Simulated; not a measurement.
# Zn_Al in Al2O3 (R-3c), charge +1, part 2 of 2

How does the lattice of Al2O3 (R-3c) respond to Zn_Al at charge +1, and which states lie at the filling edge? The model is a cell of 80 host atoms with 1 Al taken out and 1 Zn put in.

Plane-wave PAW DFT, PBEsol; relaxation and single points of a defect supercell at fixed charge in a uniform background.

So far: Starting point; Geometry, PBEsol.

## 2. Geometry, PBEsol (continued)

Level of this step: plane-wave PAW DFT, PBEsol; relaxation of all atoms of a defect supercell at fixed charge in a uniform background; PAW set soft_1.

Step by step:

```csv
step,energy less that of the first step (eV),largest force component (eV/Å)
1,0.0000,2.4834
2,-1.3519,1.4136
3,-2.2477,0.2809
4,-2.2746,0.0672
5,-2.2760,0.0629
6,-2.2763,0.0099
```

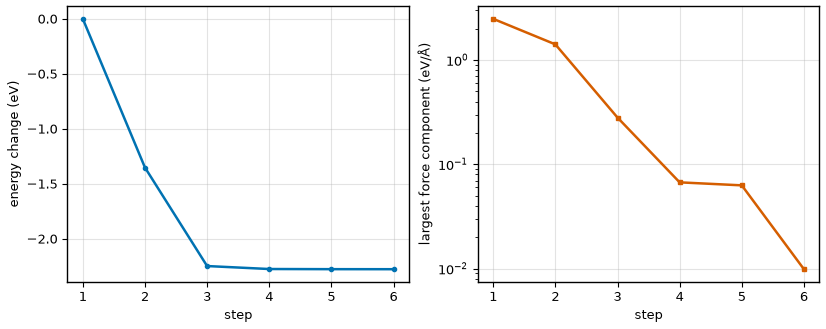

Energy and largest force along the relaxation.

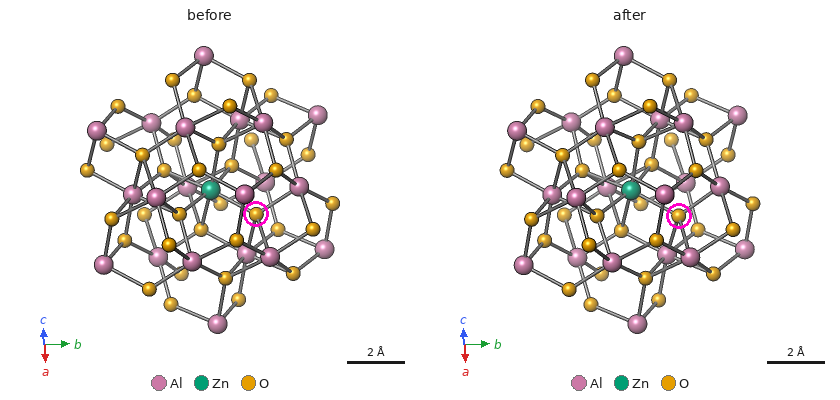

Before and after: the atoms that start within 5 Å of the centre. O26, which moves most, is ringed if it is among them.

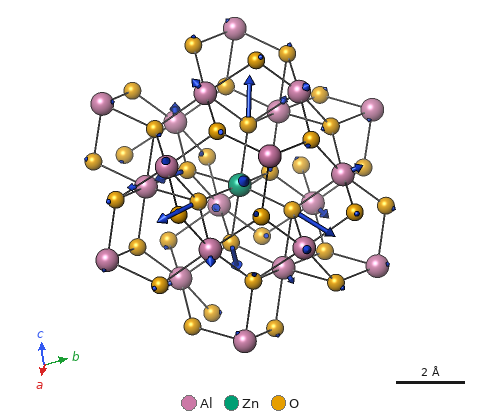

Displacements in the relaxation from the typed sites near the centre, exaggerated, the mean shift taken out; the longest in the cell stands for 0.10 Å.

The atoms that moved most (Å, from the sites as typed, ahead of the random displacement, the mean shift of all atoms taken out):

```csv
atom,dx,dy,dz,length
O26,-0.046,0.088,0.007,0.100
O49,0.099,-0.004,0.007,0.100
O20,-0.053,-0.084,0.007,0.100
O18,0.045,-0.020,-0.068,0.084
O47,-0.005,0.049,-0.068,0.084
O25,-0.040,-0.029,-0.068,0.084
Zn2,0.000,0.000,0.041,0.041
Al14,-0.018,-0.025,-0.012,0.034
```

The largest force component ends at 0.0099 eV/Å, within the tolerance of 0.02 eV/Å. The energy fell by 2.28 eV, counted from the randomly displaced start.

Neighbours of Zn2 at the end:

```csv
atom,distance (Å)
O20,1.937
O49,1.937
O26,1.937
O25,2.077
O47,2.077
O18,2.077
Al1,2.718
Al33,2.828
Al63,2.828
Al53,2.828
```

## 3. Single point on the relaxed structure

The relaxed structure is kept and the sampling changed to a 2×2×2 shifted mesh. This run also reports how far each state near the gap is spread, and the spin density at the nuclei.

The sampling is now a 2×2×2 shifted mesh.

qp1_M2.point/input.yaml

```yaml
crystal:
  checkpoint: "../qp1_M2.relax.run"
  host: checkpoint
total_charge: 1
basis:
  ecutwfc: 420
  xc_grid: 2
hamiltonian:
  xc: pbesol
  pseudopotentials: { kind: paw, paw: { folder: soft_1 }, xc_functional: pbe }
kpoints:
  mp_grid: { grid: [2, 2, 2], shift: [0.5, 0.5, 0.5] }
magnetization:
  spin_polarized: true
  initial_magnetization: 2
  spin_locking: { lock_magnetization: hard }
scf:
  occupations: { method: fermi_dirac, width: 0.01 }
  max_iter: 80
output:
  forces: true
  eigenvalues: true
  charged_corrections:
    epsilon: [3.29, 3.29, 3.26]
    static_epsilon: [9.66, 9.66, 11.75]
    defect_position: [0.426023, 0.426023, 0.426023]
  eigenstates: { localisation: true }
  populations: true
  efg: {}
checkpoint:
  read: "../qp1_M2.relax.run"
  write: "../qp1_M2.point.run"
  compress: false
  write_wavefunctions: false
  write_every: 100000
```

Run with:

```bash
$ dft run input.yaml --threads 4 --pin off --max-ram 7536MiB --backend cpu --events-out ev --progress --plain --runs-dir out
```

Numbers of over 12 decimals in the logs are rounded to 6 here.

Output:

```text
[...]
crystal.checkpoint: the structure is that of <dir>, a `relax` run, at its step 6: its result, under pbesol at a charge of 1 e; 80 atoms read, 0 with a starting moment; crystal.structure_sha256 for this input is
[...]
Crystal: 80 atoms, lattice volume = 684.717 Å³
Basis set: ecut = 420 eV, 13355 PW (Γ), exchange–correlation on 144×144×144 points (8 copies of the dense FFT grid, shifted against one another)
Bands: 277, of which v1, the nominal top of the filled ones, is band 196 counted from 1 (195 counted from 0)
Symmetry: 1 space group operations
[...]
k-points: 4 of 8 (time reversal used)
[...]
Stability of the state it starts from, as read at its close in the collinear treatment: not read negative (Ritz values of 1 − χ₀K, real part plus size of imaginary part, from 1.1 to 1.2, by its mixing steps under no symmetry); [...]
Starting moments: Σ|m| = 2 μB on 80 of 80 sites; this step starts from the density that it was given
[...]
iter 1 solved again at ethr=3.21e-6 eV; its pass at ethr=3.10e-3 eV (dr2=1.26e-2 eV) is discarded
[...]
SCF iter   9: F=-46589.155260 eV  HF=-46589.155260 eV  |F-HF|=1.31e-10  |Δ(HF+E_count)|=   6.89e-9  Δρ=8.95e-7 (↑7.99e-7 ↓8.95e-7)  dr2=1.12e-8  dr2_m=1.47e-9  M=2.000 μB ∫|m|=2.167 μB  ethr=1.48e-11  ⟨swp⟩=3.2  Hψ=5002  notcnv=0
SCF 1 converged in 9 iterations: F = -46589.155260 eV  dr2 = 1.12e-8
[...]
SCF converged after 9 iterations
[...]
Magnetization: 2.0000 μB (197.0000 up, 195.0000 down)
Absolute magnetization: 2.1698 μB (∫|ρ↑−ρ↓|, with the PAW one-centre terms)
[...]
Per-site moments (μB) at R_I (Å): [(-0.00128024, 0.766691), (0.221208, 0.798814), (-0.000210494, 0.767494), [... 77 left out ...]
Free energy (F): -46589.155260 eV
[...]
Internal energy: -46589.155259 eV  (E = F + TS)
E sigma→0 (E₀):  -46589.155260 eV
Entropy (-TS):   -0.000001 eV (-0.000 meV/atom)
Fermi energy:    7.620335 (↑ 10.677049, ↓ 7.617952) eV
[...]
--- Forces (eV/Å), atoms counted from 1 ---
  atom   1  Al     0.00060352    -0.00086631    -0.02557154
  atom   2  Zn     0.00158503     0.00022847     0.00460444
  [... 15 atoms left out ...]
  atom  18  O      0.02000629     0.00560268     0.01171209
  [... 1 atom left out ...]
  atom  20  O      0.02181608     0.02267132    -0.00394095
  [... 4 atoms left out ...]
  atom  25  O     -0.00747591    -0.01975388     0.00962964
  atom  26  O      0.00738138    -0.03172607    -0.00413438
  [... 6 atoms left out ...]
  atom  33  Al     0.03124550    -0.01706974     0.07357658
  [... 13 atoms left out ...]
  atom  47  O     -0.01473180     0.01517266     0.01072152
  [... 1 atom left out ...]
  atom  49  O     -0.03038829     0.00787361    -0.00202160
  [... 13 atoms left out ...]
  atom  63  Al    -0.02959647    -0.01991322     0.07228184
  [... 17 atoms left out ...]
  max |Σ_I F_I| component: 1.37e-5 eV/Å
--- PAW observables at the nuclei: V_zz in 10²¹ V/m², potentials from the cell's mean, atoms counted from 1 ---
  atom   1  Al V_zz =    +0.838281   η = 0.0003   by run symmetry: allowed
            electrostatic potential = -1231.511460 V   contact ρ = 10081.669784 e/Å³   contact ρ_s (e/Å³): all electrons -0.064580, valence -0.065379
  atom   2  Zn V_zz =    +1.685783   η = 0.0031   by run symmetry: allowed
[...]
atom  18  O  V_zz =    +5.284617   η = 0.8077   by run symmetry: allowed
[...]
atom  20  O  V_zz =    +6.893171   η = 0.6878   by run symmetry: allowed
[...]
atom  25  O  V_zz =    +5.278709   η = 0.8091   by run symmetry: allowed
[...]
atom  26  O  V_zz =    +6.892885   η = 0.6878   by run symmetry: allowed
[...]
atom  33  Al V_zz =    -0.496960   η = 0.7990   by run symmetry: allowed
[...]
atom  47  O  V_zz =    +5.284945   η = 0.8083   by run symmetry: allowed
[...]
atom  49  O  V_zz =    +6.901130   η = 0.6874   by run symmetry: allowed
[...]
atom  63  Al V_zz =    -0.497458   η = 0.7940   by run symmetry: allowed
[...]
F Makov-Payne    = n/a  (the rows are of the electrons' constant alone; dft place-levels tells what screens the charge)
[...]
--- Band table (eV; the first three rows and the last of 8) ---
[...]
[... further k-points left out ...]
--- Löwdin populations: 80 sites ---
  site symbol       q [e]    m [muB]
     0     Al      1.7665    -0.0084
     1     Zn     10.3095     0.1338
  [... 15 atoms left out ...]
    17      O      6.7415     0.2270
  [... 1 atom left out ...]
    19      O      6.7771     0.2028
  [... 4 atoms left out ...]
    24      O      6.7418     0.2266
    25      O      6.7771     0.2028
  [... 6 atoms left out ...]
    32     Al      1.7604    -0.0070
  [... 13 atoms left out ...]
    46      O      6.7416     0.2269
  [... 1 atom left out ...]
    48      O      6.7769     0.2030
  [... 13 atoms left out ...]
    62     Al      1.7605    -0.0070
  [... 17 atoms left out ...]
  spilling = 0.007770 (of n_electrons = 392.000000)
```

Run time: 2.2 min. Hardware: 4 threads of Arm Neoverse V2, shared host; peak memory 4.1 GiB; 8.4 min of CPU time.

Under PBEsol at a 2×2×2 shifted mesh the largest force component on this structure is 0.07 eV/Å.

States next to the filling edge at the first k-point, on the run's own zero (eigenstates.tsv). The participation number counts the atoms that a state is spread over, of 80; bands count from 0.

```csv
spin,band,energy (eV),occupation,participation,largest share on,share
down,189,7.308,1.00,49.0,O15,0.03
down,190,7.312,1.00,34.3,O58,0.06
down,191,7.319,1.00,43.8,O19,0.04
down,192,7.334,1.00,49.9,O17,0.03
down,193,7.482,1.00,47.1,O40,0.04
down,194,7.506,1.00,51.3,O15,0.03
down,195,7.760,0.00,15.6,Zn2,0.12
down,196,7.829,0.00,15.3,Zn2,0.11
down,197,13.886,0.00,76.9,Zn2,0.03
down,198,15.345,0.00,66.7,Zn2,0.05
down,199,16.101,0.00,14.1,Zn2,0.23
up,191,7.283,1.00,41.1,O15,0.04
up,192,7.293,1.00,37.4,O17,0.05
up,193,7.311,1.00,39.6,O40,0.05
up,194,7.415,1.00,32.9,O59,0.06
up,195,7.489,1.00,45.8,O20,0.04
up,196,7.495,1.00,48.7,O19,0.03
up,197,13.851,0.00,75.0,Zn2,0.04
up,198,15.293,0.00,57.0,Zn2,0.07
up,199,15.986,0.00,14.4,Zn2,0.23
up,200,16.481,0.00,66.6,Al1,0.02
up,201,16.587,0.00,62.4,O16,0.03
```

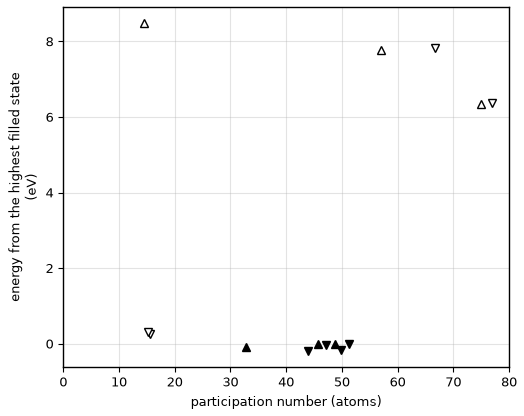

States next to the filling edge at the first k-point: energy against spread. Filled marks are occupied, open marks empty; triangles up and down are the spins.

Under PBEsol at the first k-point of a 2×2×2 shifted mesh, the highest filled state is spin down, spread over 51 of 80 atoms, and the lowest empty one, 0.25 eV above it, is spin down, spread over 16 of 80 atoms.

Valence electrons by atom (Löwdin), nearest atoms first, with the excess over far atoms of the same element, which can also hold differences between inequivalent host sites (the log counts sites from 0):

```csv
atom,distance from the centre (Å),electrons,excess
Zn2,0.04,10.309,-
O20,1.95,6.777,0.013
O26,1.96,6.777,0.013
O49,1.96,6.777,0.013
O25,2.04,6.742,-0.022
O18,2.05,6.742,-0.022
O47,2.05,6.742,-0.022
Al1,2.67,1.767,0.029
```

The largest moments in the atoms' spheres: Zn2 0.22, O18 0.18, O47 0.18, O25 0.18, O49 0.16, O26 0.16 μB.

Isotropic hyperfine couplings from the contact spin densities (Fermi contact term with core polarisation, no dipolar part), the largest:

```csv
atom,isotope,distance from the centre (Å),contact spin density (e/Å³),A (MHz)
Zn2,67Zn,0.04,-1.72,-35.6
O25,17O,2.04,0.166,-7.4
O47,17O,2.05,0.166,-7.4
O18,17O,2.05,0.165,-7.4
O49,17O,1.96,0.140,-6.3
O20,17O,1.95,0.139,-6.3
O26,17O,1.96,0.139,-6.3
Al53,27Al,2.82,-0.0688,-5.9
Al63,27Al,2.82,-0.0687,-5.9
Al33,27Al,2.82,-0.0687,-5.9
```

From the caveats of place-levels on the PBEsol run of this state at a 2×2×2 shifted mesh, each cut to its opening words:

- charge +1 (2 μB): it parts from the run at its places by a charge that spreads by about 1.9 Å along one vector (1.4 Å or more is wide), by its potential at epsilon [3.29, 3.29, [...]

## 4. Summary of results

```yaml
charge: +1
total_moment: 2.00 μB, locked in the input
energy_gained_in_the_first_finished_relaxation_of_this_state_as_set_up: 2.28 eV, from the randomly displaced start
largest_displacement_from_the_ideal_sites: 0.10 Å
neighbours_of_zn2: O 1.94, O 1.94, O 1.94, O 2.08, O 2.08, O 2.08 Å
move_of_zn2_off_its_site: 0.04 Å
highest_filled_state_at_the_first_k_point: spin down, spread over 51 of 80 atoms
lowest_empty_state_at_the_first_k_point: 0.25 eV above it, spin down, spread over 16 of 80 atoms
largest_moment_in_an_atom_s_sphere: 0.22 μB on Zn2
```

In words: At charge +1 the cell relaxes by 2.28 eV from its start (a figure that depends in part on that start) in its first finished relaxation; after the last one (PBEsol) atoms stand up to 0.10 Å from the ideal sites; at the first k-point the highest filled state is spread over 51 of 80 atoms and the lowest empty one lies 0.25 eV above it. place-levels (PBEsol) holds charge +1 at 2 μB (lowest) and 0 μB (0.11 eV over the lowest), and puts (+1/0) at 0.07 eV above the valence top, with a gap of 6.04 eV. The energy fell by 2.276 eV from the randomly displaced start; against the sites as typed, O26 ends farthest off, by 0.10 Å, once the mean shift is taken out. Against a neutral run at the same places, place-levels reads the difference in charge as wide (1.89 Å where it is widest against the cell, wide from 1.36 Å); the carrier so read can be that of either run. Under PBEsol the spin or a carrier reads as spread out; as far as it is, those hyperfine couplings shrink as the cell grows and aren't those of a centre alone. Keep in mind: PBEsol makes the gap too small and tends to spread out bound carriers.

[Logs are printed without paths, hosts, clocks, repeated set-up lines and the standing remarks that a program may print on its own settings, such as how far it seeks lower states.]

[Hosts, paths, dates, database ids (printed as entryN), source tags and the programs' standing remarks are cut or masked in the printed files.]

[A defect's name tells the site on which it was built; relaxed atoms can leave that site.]

[For some hosts the program warned that the k-mesh of the response run may be too coarse for force constants and the static dielectric constant; such warnings are not shown here.]
